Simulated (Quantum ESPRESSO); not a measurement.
# GaN: electron bands

GaN (space group P6₃mc, No. 186); a = 3.284 Å and c = 5.197 Å. These bands were taken from a PBE calculation by Quantum ESPRESSO (a plane-wave cutoff of 1143 eV and 9 × 9 × 4 k-points). Dots are the computed points. Zero is the top of the valence band.

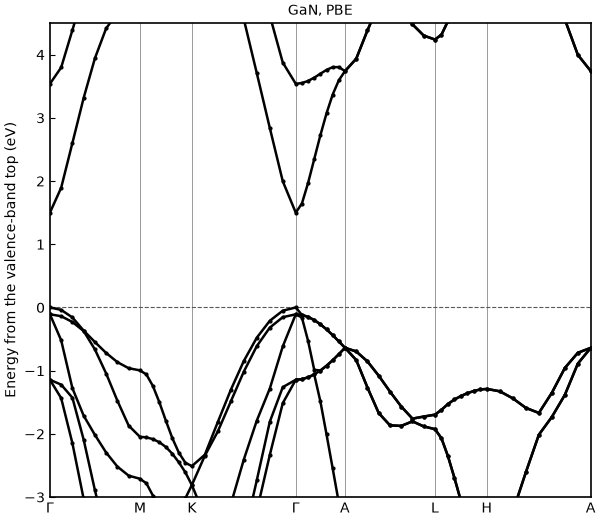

## Read from the plot

1. Where on the path does the valence band peak?
2. Where is the bottom of the conduction band?
3. Is the gap on this path direct, and how large is it?

## Answers

1. At Γ.
2. At Γ.
3. Direct, 1.50 eV.

PBE as a rule gives too small a gap, so the measured one is probably larger.

Measured cost: 20 s on 4 MPI ranks of Arm Neoverse V1, shared host (Quantum ESPRESSO's pw.x, bands at fixed density, PBE, GaN, 4 atoms, cutoff 84 Ry). The earlier runs whose files it reads are not counted.

[This study's Quantum ESPRESSO runs used version 7.5.]
